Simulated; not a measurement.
**N2+ (quartet): PBE, BLYP, r2SCAN, B97M-V, PBE0, B3LYP, wB97M-V, B2PLYP over vertical gaps between states, def2-QZVPP**

How well do these functionals follow the top wave-function level for N2+ (quartet) over vertical gaps between states?

Method: def2-QZVPP, all electrons in the functionals, frozen cores in the correlation of double hybrids and RPA; program: unnamed code, Gaussian basis.

The runs, in order: PBE, BLYP, r2SCAN, B97M-V, PBE0, B3LYP, wB97M-V, B2PLYP, at charge 1, quartet; charge 1, doublet; charge 1, sextet.

## (1) The system

The geometry is a PBE0/def2-TZVP stationary point (not a proven minimum).

2 atoms, charge 1, spin multiplicity 4.

Atoms are counted from 1 here; the program's logs count them from 0.

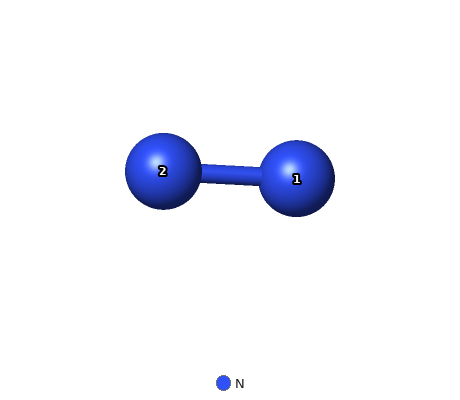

The structure; nitrogen blue; atoms are numbered from 1 in the order of the file.

As a file:

```xyz
2
N2
N     0.0000    0.0000    0.0000
N     0.0000    0.0000    1.4302
```

No dispersion term is added; B97M-V, wB97M-V hold VV10 nonlocal correlation. B3LYP takes the VWN-RPA correlation.

The geometry shown and the zero of energy belong to the point charge 1, quartet. The yardstick, UCCSD(T), and other wave-function levels (R restricted, U unrestricted, valence and pair active spaces) come from earlier runs.

## (2) PBE, charge 1, quartet

in.yaml reads:

```yaml
crystal:
  periodic: [false, false, false]
  atoms:
    - {symbol: N, position_ang: [0.000000, 0.000000, 0.000000]}
    - {symbol: N, position_ang: [0.000000, 0.000000, 1.430200]}
basis:
  gaussian: {orbitals: "def2-QZVPP.json"}
total_charge: 1
magnetization: {spin_polarized: true, initial_magnetization: 3}
hamiltonian: {xc: {name: PBE}}
output: {orbitals: {seedname: orbitals}}
```

Launch:

```sh
> dft run in.yaml --threads 1 --pin off --events-out ev --progress --plain --max-ram 2393MiB
```

The log of the run:

```text
Functional definition: PBE
  name "PBE"
  cite "Perdew, Burke & Ernzerhof, Phys. Rev. Lett. 77, 3865 (1996) doi:10.1103/PhysRevLett.77.3865"
  parent pbe
  parameter kappa = 0.804
  parameter beta = 0.06672455060314922
  exchange = pbe_x(kappa = kappa, mu = beta*pi^2/3)
  correlation = pbe_c(beta = beta)
342 factors; their error is unknown
mean field evaluation 1: about -2956.0002 eV, gradient 2.1e1 eV
mean field evaluation 2: about -2957.0505 eV, gradient 1.2e1 eV
mean field evaluation 4: about -2957.5779 eV, gradient 2.7e-1 eV
mean field evaluation 8: about -2957.5744 eV, gradient 4.5e-4 eV
mean field evaluation 16: about -2957.5751 eV, gradient 8.7e-1 eV
mean field evaluation 32: about -2957.5791 eV, gradient 5.0e-5 eV
mean field evaluation 64: about -2957.5744 eV, gradient 3.3e-4 eV
mean field evaluation 96: about -2956.2096 eV, gradient 9.9e0 eV
mean field -2957.57914579 eV, -108.6890288887 hartree, gradient 7.6e-6 eV, S^2 3.760900; 14 other end points of the search recorded, 0 dependent functions left out
reference -2957.57917123 eV, -108.6890298237 hartree; 8, 5 occupied and 106, 109 virtual orbitals, 342 factors
Total energy: -2957.57917123 eV, -108.6890298237 hartree
```

Wall time 7.5 s (1 thread of Arm Neoverse V2, shared host).

From the report: ⟨S²⟩ of the determinant 3.761 (pure quartet: 3.75).

## (3) PBE, charge 1, doublet

Edit in.yaml of step 2 so:

```diff
@@ -8,3 +8,3 @@
 total_charge: 1
-magnetization: {spin_polarized: true, initial_magnetization: 3}
+magnetization: {spin_polarized: true, initial_magnetization: 1}
 hamiltonian: {xc: {name: PBE}}
```

Launched as before.

The log of the run:

```text
Functional definition: PBE
  name "PBE"
  cite "Perdew, Burke & Ernzerhof, Phys. Rev. Lett. 77, 3865 (1996) doi:10.1103/PhysRevLett.77.3865"
  parent pbe
  parameter kappa = 0.804
  parameter beta = 0.06672455060314922
  exchange = pbe_x(kappa = kappa, mu = beta*pi^2/3)
  correlation = pbe_c(beta = beta)
342 factors; their error is unknown
mean field evaluation 1: about -2958.9474 eV, gradient 1.9e1 eV
mean field evaluation 2: about -2959.8346 eV, gradient 1.2e1 eV
mean field evaluation 4: about -2960.3467 eV, gradient 1.7e-1 eV
mean field evaluation 8: about -2960.3447 eV, gradient 2.2e-2 eV
mean field evaluation 16: about -2960.3447 eV, gradient 1.3e-4 eV
mean field evaluation 32: about -2959.9564 eV, gradient 1.1e-1 eV
mean field evaluation 64: about -2960.3447 eV, gradient 7.2e-6 eV
mean field -2960.34473884 eV, -108.7906625588 hartree, gradient 7.2e-6 eV, S^2 0.751783; 8 other end points of the search recorded, 0 dependent functions left out
reference -2960.34476058 eV, -108.7906633577 hartree; 7, 6 occupied and 107, 108 virtual orbitals, 342 factors
Total energy: -2960.34476058 eV, -108.7906633577 hartree
```

Run time: 4.4 s. Hardware: 1 thread of Arm Neoverse V2, shared host.

From the report: ⟨S²⟩ of the determinant 0.752 (pure doublet: 0.75).

From charge 1, quartet: -266.8 kJ/mol.

## (4) PBE, charge 1, sextet

Edit in.yaml of step 3 so:

```diff
@@ -8,3 +8,3 @@
 total_charge: 1
-magnetization: {spin_polarized: true, initial_magnetization: 1}
+magnetization: {spin_polarized: true, initial_magnetization: 5}
 hamiltonian: {xc: {name: PBE}}
```

Launched as before.

The log of the run:

```text
Functional definition: PBE
  name "PBE"
  cite "Perdew, Burke & Ernzerhof, Phys. Rev. Lett. 77, 3865 (1996) doi:10.1103/PhysRevLett.77.3865"
  parent pbe
  parameter kappa = 0.804
  parameter beta = 0.06672455060314922
  exchange = pbe_x(kappa = kappa, mu = beta*pi^2/3)
  correlation = pbe_c(beta = beta)
342 factors; their error is unknown
mean field evaluation 1: about -2953.7649 eV, gradient 2.1e1 eV
mean field evaluation 2: about -2954.6986 eV, gradient 1.4e1 eV
mean field evaluation 4: about -2955.4415 eV, gradient 2.4e-1 eV
mean field evaluation 8: about -2955.4390 eV, gradient 1.6e-4 eV
mean field -2955.43903703 eV, -108.6103813425 hartree, gradient 4.8e-5 eV, S^2 8.753215; 0 other end points of the search recorded, 0 dependent functions left out
reference -2955.43906695 eV, -108.6103824417 hartree; 9, 4 occupied and 105, 110 virtual orbitals, 342 factors
Total energy: -2955.43906695 eV, -108.6103824417 hartree
```

Run time: 0.93 s. Hardware: 1 thread of Arm Neoverse V2, shared host.

From the report: ⟨S²⟩ of the determinant 8.753 (pure sextet: 8.75).

From charge 1, quartet: +206.5 kJ/mol.

## (5) BLYP, charge 1, quartet

Edit in.yaml of step 4 so:

```diff
@@ -8,4 +8,3 @@
 total_charge: 1
-magnetization: {spin_polarized: true, initial_magnetization: 5}
-hamiltonian: {xc: {name: PBE}}
-output: {orbitals: {seedname: orbitals}}
+magnetization: {spin_polarized: true, initial_magnetization: 3}
+hamiltonian: {xc: {name: BLYP}}
```

Same command.

The log of the run, shortened:

```text
Functional definition: BLYP
  name "BLYP"
  cite "Becke, Phys. Rev. A 38, 3098 (1988) doi:10.1103/PhysRevA.38.3098"
  cite "Lee, Yang & Parr, Phys. Rev. B 37, 785 (1988) doi:10.1103/PhysRevB.37.785"
[...]
342 factors; their error is unknown
[...]
mean field -2960.72021576 eV, -108.8044610810 hartree, gradient 9.4e-6 eV, S^2 3.758808; 14 other end points of the search recorded, 0 dependent functions left out
reference -2960.72041829 eV, -108.8044685237 hartree; 8, 5 occupied and 106, 109 virtual orbitals, 342 factors
Total energy: -2960.72041829 eV, -108.8044685237 hartree
```

It took 8.5 s on 1 thread of Arm Neoverse V2, shared host.

From the report: ⟨S²⟩ of the determinant 3.759 (pure quartet: 3.75).

## (6) BLYP, charge 1, doublet

Edit in.yaml of step 5 so:

```diff
@@ -8,3 +8,3 @@
 total_charge: 1
-magnetization: {spin_polarized: true, initial_magnetization: 3}
+magnetization: {spin_polarized: true, initial_magnetization: 1}
 hamiltonian: {xc: {name: BLYP}}
```

The command is unchanged.

The log of the run:

```text
Functional definition: BLYP
  name "BLYP"
  cite "Becke, Phys. Rev. A 38, 3098 (1988) doi:10.1103/PhysRevA.38.3098"
  cite "Lee, Yang & Parr, Phys. Rev. B 37, 785 (1988) doi:10.1103/PhysRevB.37.785"
  parameter beta = 0.0042
  parameter a = 0.04918
  parameter b = 0.132
  parameter c = 0.2533
  parameter d = 0.349
  exchange = b88_x(beta = beta)
  correlation = lyp_c(a = a, b = b, c = c, d = d)
342 factors; their error is unknown
mean field evaluation 1: about -2961.9163 eV, gradient 2.1e1 eV
mean field evaluation 2: about -2962.8402 eV, gradient 1.3e1 eV
mean field evaluation 4: about -2963.5195 eV, gradient 1.7e-1 eV
mean field evaluation 8: about -2963.5179 eV, gradient 1.8e-2 eV
mean field evaluation 16: about -2962.7674 eV, gradient 9.0e0 eV
mean field evaluation 32: about -2963.1014 eV, gradient 3.5e-6 eV
mean field -2963.51792826 eV, -108.9072751188 hartree, gradient 6.3e-6 eV, S^2 0.751574; 9 other end points of the search recorded, 0 dependent functions left out
reference -2963.51811852 eV, -108.9072821109 hartree; 7, 6 occupied and 107, 108 virtual orbitals, 342 factors
Total energy: -2963.51811852 eV, -108.9072821109 hartree
```

It took 3.5 s on 1 thread of Arm Neoverse V2, shared host.

From the report: ⟨S²⟩ of the determinant 0.752 (pure doublet: 0.75).

From charge 1, quartet: -269.9 kJ/mol.

## (7) BLYP, charge 1, sextet

Edit in.yaml of step 6 so:

```diff
@@ -8,3 +8,3 @@
 total_charge: 1
-magnetization: {spin_polarized: true, initial_magnetization: 1}
+magnetization: {spin_polarized: true, initial_magnetization: 5}
 hamiltonian: {xc: {name: BLYP}}
```

Same command.

The log of the run:

```text
Functional definition: BLYP
  name "BLYP"
  cite "Becke, Phys. Rev. A 38, 3098 (1988) doi:10.1103/PhysRevA.38.3098"
  cite "Lee, Yang & Parr, Phys. Rev. B 37, 785 (1988) doi:10.1103/PhysRevB.37.785"
  parameter beta = 0.0042
  parameter a = 0.04918
  parameter b = 0.132
  parameter c = 0.2533
  parameter d = 0.349
  exchange = b88_x(beta = beta)
  correlation = lyp_c(a = a, b = b, c = c, d = d)
342 factors; their error is unknown
mean field evaluation 1: about -2956.5271 eV, gradient 2.3e1 eV
mean field evaluation 2: about -2957.4926 eV, gradient 1.6e1 eV
mean field evaluation 4: about -2958.4199 eV, gradient 2.5e-1 eV
mean field evaluation 8: about -2958.4177 eV, gradient 3.4e-4 eV
mean field -2958.41769162 eV, -108.7198448795 hartree, gradient 6.7e-6 eV, S^2 8.753671; 0 other end points of the search recorded, 0 dependent functions left out
reference -2958.41790517 eV, -108.7198527273 hartree; 9, 4 occupied and 105, 110 virtual orbitals, 342 factors
Total energy: -2958.41790517 eV, -108.7198527273 hartree
```

Wall time 0.99 s (1 thread of Arm Neoverse V2, shared host).

From the report: ⟨S²⟩ of the determinant 8.754 (pure sextet: 8.75).

From charge 1, quartet: +222.2 kJ/mol.

## (8) r2SCAN, charge 1, quartet

Edit in.yaml of step 7 so:

```diff
@@ -8,3 +8,3 @@
 total_charge: 1
-magnetization: {spin_polarized: true, initial_magnetization: 5}
-hamiltonian: {xc: {name: BLYP}}
+magnetization: {spin_polarized: true, initial_magnetization: 3}
+hamiltonian: {xc: {name: r2SCAN}}
```

Launched as before.

The log of the run, shortened:

```text
Functional definition: r2SCAN
  name "r2SCAN"
  cite "Furness, Kaplan, Ning, Perdew & Sun, J. Phys. Chem. Lett. 11, 8208 (2020) doi:10.1021/acs.jpclett.0c02405"
  cite "Furness, Kaplan, Ning, Perdew & Sun, J. Phys. Chem. Lett. 11, 9248 (2020) doi:10.1021/acs.jpclett.0c03077"
  parent r2scan
[...]
342 factors; their error is unknown
[...]
mean field -2959.35038373 eV, -108.7541206822 hartree, gradient 7.7e-6 eV, S^2 3.763933; 9 other end points of the search recorded, 0 dependent functions left out
reference -2959.35039133 eV, -108.7541209616 hartree; 8, 5 occupied and 106, 109 virtual orbitals, 342 factors
Total energy: -2959.35039133 eV, -108.7541209616 hartree
```

Wall time 19 s (1 thread of Arm Neoverse V2, shared host).

From the report: ⟨S²⟩ of the determinant 3.764 (pure quartet: 3.75).

## (9) r2SCAN, charge 1, doublet

Edit in.yaml of step 8 so:

```diff
@@ -8,3 +8,3 @@
 total_charge: 1
-magnetization: {spin_polarized: true, initial_magnetization: 3}
+magnetization: {spin_polarized: true, initial_magnetization: 1}
 hamiltonian: {xc: {name: r2SCAN}}
```

The command is unchanged.

The log of the run, shortened:

```text
Functional definition: r2SCAN
  name "r2SCAN"
  cite "Furness, Kaplan, Ning, Perdew & Sun, J. Phys. Chem. Lett. 11, 8208 (2020) doi:10.1021/acs.jpclett.0c02405"
  cite "Furness, Kaplan, Ning, Perdew & Sun, J. Phys. Chem. Lett. 11, 9248 (2020) doi:10.1021/acs.jpclett.0c03077"
  parent r2scan
[...]
342 factors; their error is unknown
[...]
mean field -2961.65647299 eV, -108.8388678996 hartree, gradient 4.5e-6 eV, S^2 0.753577; 9 other end points of the search recorded, 0 dependent functions left out
reference -2961.65648012 eV, -108.8388681615 hartree; 7, 6 occupied and 107, 108 virtual orbitals, 342 factors
Total energy: -2961.65648012 eV, -108.8388681615 hartree
```

Wall time 12 s (1 thread of Arm Neoverse V2, shared host).

From the report: ⟨S²⟩ of the determinant 0.754 (pure doublet: 0.75).

From charge 1, quartet: -222.5 kJ/mol.

## (10) r2SCAN, charge 1, sextet

Edit in.yaml of step 9 so:

```diff
@@ -8,3 +8,3 @@
 total_charge: 1
-magnetization: {spin_polarized: true, initial_magnetization: 1}
+magnetization: {spin_polarized: true, initial_magnetization: 5}
 hamiltonian: {xc: {name: r2SCAN}}
```

The command is unchanged.

The log of the run:

```text
Functional definition: r2SCAN
  name "r2SCAN"
  cite "Furness, Kaplan, Ning, Perdew & Sun, J. Phys. Chem. Lett. 11, 8208 (2020) doi:10.1021/acs.jpclett.0c02405"
  cite "Furness, Kaplan, Ning, Perdew & Sun, J. Phys. Chem. Lett. 11, 9248 (2020) doi:10.1021/acs.jpclett.0c03077"
  parent r2scan
  parameter k0 = 0.174
  parameter k1 = 0.065
  parameter a1 = 4.9479
  exchange = r2scan_x(k0 = k0, k1 = k1, a1 = a1)
  correlation = r2scan_c
342 factors; their error is unknown
mean field evaluation 1: about -2956.6391 eV, gradient 1.9e1 eV
mean field evaluation 2: about -2957.5041 eV, gradient 9.3e0 eV
mean field evaluation 4: about -2957.8049 eV, gradient 2.5e-1 eV
mean field evaluation 8: about -2957.7980 eV, gradient 1.4e-3 eV
mean field -2957.79799466 eV, -108.6970714362 hartree, gradient 6.2e-5 eV, S^2 8.756264; 0 other end points of the search recorded, 0 dependent functions left out
reference -2957.79800307 eV, -108.6970717454 hartree; 9, 4 occupied and 105, 110 virtual orbitals, 342 factors
Total energy: -2957.79800307 eV, -108.6970717454 hartree
```

Run time: 2 s. Hardware: 1 thread of Arm Neoverse V2, shared host.

From the report: ⟨S²⟩ of the determinant 8.756 (pure sextet: 8.75).

From charge 1, quartet: +149.8 kJ/mol.

## (11) B97M-V, charge 1, quartet

Edit in.yaml of step 10 so:

```diff
@@ -8,3 +8,3 @@
 total_charge: 1
-magnetization: {spin_polarized: true, initial_magnetization: 5}
-hamiltonian: {xc: {name: r2SCAN}}
+magnetization: {spin_polarized: true, initial_magnetization: 3}
+hamiltonian: {xc: {name: B97M-V}}
```

The command is unchanged.

The log of the run, shortened:

```text
Functional definition: B97M-V
  name "B97M-V"
  cite "Mardirossian & Head-Gordon, J. Chem. Phys. 142, 074111 (2015) doi:10.1063/1.4907719"
  cite "Becke, J. Chem. Phys. 107, 8554 (1997) doi:10.1063/1.475007"
  cite "Vydrov & Van Voorhis, J. Chem. Phys. 133, 244103 (2010) doi:10.1063/1.3521275"
  # Of w^i u^j: cxij and so on, Table III.
[...]
  gx(w, u) = cx00 + cx01*u + cx02*u^2 + (cx10 + cx11*u)*w
  gss(w, u) = css00 + css02*u^2 + css10*w + (css32*w^3 + css42*w^4)*u^2
  gos(w, u) = cos00 + cos01*u + cos03*u^3 + cos10*w + cos32*w^3*u^2
[...]
      + integral(e_c_pw_mod_opposite_spin*gos(b97_w_opposite, b97_u_opposite)) + vv10(b, c)
342 factors; their error is unknown
[...]
mean field -2960.37466628 eV, -108.7917623718 hartree, gradient 5.8e-6 eV, S^2 3.762912; 8 other end points of the search recorded, 0 dependent functions left out
reference -2960.37470184 eV, -108.7917636786 hartree; 8, 5 occupied and 106, 109 virtual orbitals, 342 factors
Total energy: -2960.37470184 eV, -108.7917636786 hartree
```

It took 18 s on 1 thread of Arm Neoverse V2, shared host.

From the report: ⟨S²⟩ of the determinant 3.763 (pure quartet: 3.75).

## (12) B97M-V, charge 1, doublet

Edit in.yaml of step 11 so:

```diff
@@ -8,3 +8,3 @@
 total_charge: 1
-magnetization: {spin_polarized: true, initial_magnetization: 3}
+magnetization: {spin_polarized: true, initial_magnetization: 1}
 hamiltonian: {xc: {name: B97M-V}}
```

The command is unchanged.

The log of the run, shortened:

```text
Functional definition: B97M-V
  name "B97M-V"
  cite "Mardirossian & Head-Gordon, J. Chem. Phys. 142, 074111 (2015) doi:10.1063/1.4907719"
  cite "Becke, J. Chem. Phys. 107, 8554 (1997) doi:10.1063/1.475007"
  cite "Vydrov & Van Voorhis, J. Chem. Phys. 133, 244103 (2010) doi:10.1063/1.3521275"
  # Of w^i u^j: cxij and so on, Table III.
[...]
  gx(w, u) = cx00 + cx01*u + cx02*u^2 + (cx10 + cx11*u)*w
  gss(w, u) = css00 + css02*u^2 + css10*w + (css32*w^3 + css42*w^4)*u^2
  gos(w, u) = cos00 + cos01*u + cos03*u^3 + cos10*w + cos32*w^3*u^2
[...]
      + integral(e_c_pw_mod_opposite_spin*gos(b97_w_opposite, b97_u_opposite)) + vv10(b, c)
342 factors; their error is unknown
[...]
mean field -2962.74553231 eV, -108.8788900913 hartree, gradient 1.0e-5 eV, S^2 0.753221; 3 other end points of the search recorded, 0 dependent functions left out
reference -2962.74556520 eV, -108.8788913000 hartree; 7, 6 occupied and 107, 108 virtual orbitals, 342 factors
Total energy: -2962.74556520 eV, -108.8788913000 hartree
```

It took 11 s on 1 thread of Arm Neoverse V2, shared host.

From the report: ⟨S²⟩ of the determinant 0.753 (pure doublet: 0.75).

From charge 1, quartet: -228.8 kJ/mol.

## (13) B97M-V, charge 1, sextet

Edit in.yaml of step 12 so:

```diff
@@ -8,3 +8,3 @@
 total_charge: 1
-magnetization: {spin_polarized: true, initial_magnetization: 1}
+magnetization: {spin_polarized: true, initial_magnetization: 5}
 hamiltonian: {xc: {name: B97M-V}}
```

Same command.

The log of the run, shortened:

```text
Functional definition: B97M-V
  name "B97M-V"
  cite "Mardirossian & Head-Gordon, J. Chem. Phys. 142, 074111 (2015) doi:10.1063/1.4907719"
  cite "Becke, J. Chem. Phys. 107, 8554 (1997) doi:10.1063/1.475007"
  cite "Vydrov & Van Voorhis, J. Chem. Phys. 133, 244103 (2010) doi:10.1063/1.3521275"
  # Of w^i u^j: cxij and so on, Table III.
[...]
  gx(w, u) = cx00 + cx01*u + cx02*u^2 + (cx10 + cx11*u)*w
  gss(w, u) = css00 + css02*u^2 + css10*w + (css32*w^3 + css42*w^4)*u^2
  gos(w, u) = cos00 + cos01*u + cos03*u^3 + cos10*w + cos32*w^3*u^2
[...]
      + integral(e_c_pw_mod_opposite_spin*gos(b97_w_opposite, b97_u_opposite)) + vv10(b, c)
342 factors; their error is unknown
[...]
mean field -2958.55516357 eV, -108.7248968805 hartree, gradient 9.4e-6 eV, S^2 8.757490; 0 other end points of the search recorded, 0 dependent functions left out
reference -2958.55520238 eV, -108.7248983065 hartree; 9, 4 occupied and 105, 110 virtual orbitals, 342 factors
Total energy: -2958.55520238 eV, -108.7248983065 hartree
```

Run time: 3.4 s. Hardware: 1 thread of Arm Neoverse V2, shared host.

From the report: ⟨S²⟩ of the determinant 8.757 (pure sextet: 8.75).

From charge 1, quartet: +175.6 kJ/mol.

## (14) PBE0, charge 1, quartet

Edit in.yaml of step 13 so:

```diff
@@ -8,3 +8,4 @@
 total_charge: 1
-magnetization: {spin_polarized: true, initial_magnetization: 5}
-hamiltonian: {xc: {name: B97M-V}}
+magnetization: {spin_polarized: true, initial_magnetization: 3}
+hamiltonian: {xc: {name: PBE0}}
+output: {orbitals: {seedname: orbitals}}
```

Launched as before.

The log of the run:

```text
Functional definition: PBE0
  name "PBE0"
  cite "Adamo & Barone, J. Chem. Phys. 110, 6158 (1999) doi:10.1063/1.478522"
  cite "Perdew, Burke & Ernzerhof, Phys. Rev. Lett. 77, 3865 (1996) doi:10.1103/PhysRevLett.77.3865"
  parent pbe
  parameter a = 0.25
  parameter kappa = 0.804
  parameter beta = 0.06672455060314922
  exchange = (1 - a)*pbe_x(kappa = kappa, mu = beta*pi^2/3) + a*exact_x
  correlation = pbe_c(beta = beta)
342 factors; their error is unknown
mean field evaluation 1: about -2956.6744 eV, gradient 1.6e1 eV
mean field evaluation 2: about -2957.4156 eV, gradient 6.0e0 eV
mean field evaluation 4: about -2957.5400 eV, gradient 1.4e-1 eV
mean field evaluation 8: about -2957.5406 eV, gradient 5.9e-4 eV
mean field evaluation 16: about -2957.5406 eV, gradient 2.9e-5 eV
mean field -2957.54064297 eV, -108.6876139360 hartree, gradient 6.5e-6 eV, S^2 3.759598; 2 other end points of the search recorded, 0 dependent functions left out
reference -2957.54066057 eV, -108.6876145829 hartree; 8, 5 occupied and 106, 109 virtual orbitals, 342 factors
Total energy: -2957.54066057 eV, -108.6876145829 hartree
```

Wall time 2.4 s (1 thread of Arm Neoverse V2, shared host).

From the report: ⟨S²⟩ of the determinant 3.760 (pure quartet: 3.75).

## (15) PBE0, charge 1, doublet

Edit in.yaml of step 14 so:

```diff
@@ -8,3 +8,3 @@
 total_charge: 1
-magnetization: {spin_polarized: true, initial_magnetization: 3}
+magnetization: {spin_polarized: true, initial_magnetization: 1}
 hamiltonian: {xc: {name: PBE0}}
```

The command is unchanged.

The log of the run:

```text
Functional definition: PBE0
  name "PBE0"
  cite "Adamo & Barone, J. Chem. Phys. 110, 6158 (1999) doi:10.1063/1.478522"
  cite "Perdew, Burke & Ernzerhof, Phys. Rev. Lett. 77, 3865 (1996) doi:10.1103/PhysRevLett.77.3865"
  parent pbe
  parameter a = 0.25
  parameter kappa = 0.804
  parameter beta = 0.06672455060314922
  exchange = (1 - a)*pbe_x(kappa = kappa, mu = beta*pi^2/3) + a*exact_x
  correlation = pbe_c(beta = beta)
342 factors; their error is unknown
mean field evaluation 1: about -2958.8621 eV, gradient 1.4e1 eV
mean field evaluation 2: about -2959.4744 eV, gradient 6.2e0 eV
mean field evaluation 4: about -2959.6068 eV, gradient 8.3e-2 eV
mean field evaluation 8: about -2959.6091 eV, gradient 3.9e-3 eV
mean field evaluation 16: about -2959.6204 eV, gradient 4.2e-1 eV
mean field evaluation 32: about -2959.6091 eV, gradient 1.2e-4 eV
mean field -2959.62224681 eV, -108.7641114663 hartree, gradient 2.1e-5 eV, S^2 0.885805; 5 other end points of the search recorded, 0 dependent functions left out
reference -2959.62226300 eV, -108.7641120611 hartree; 7, 6 occupied and 107, 108 virtual orbitals, 342 factors
Total energy: -2959.62226300 eV, -108.7641120611 hartree
```

It took 4 s on 1 thread of Arm Neoverse V2, shared host.

From the report: ⟨S²⟩ of the determinant 0.886 (pure doublet: 0.75).

From charge 1, quartet: -200.8 kJ/mol.

(Part 1 of 2 ends here.)
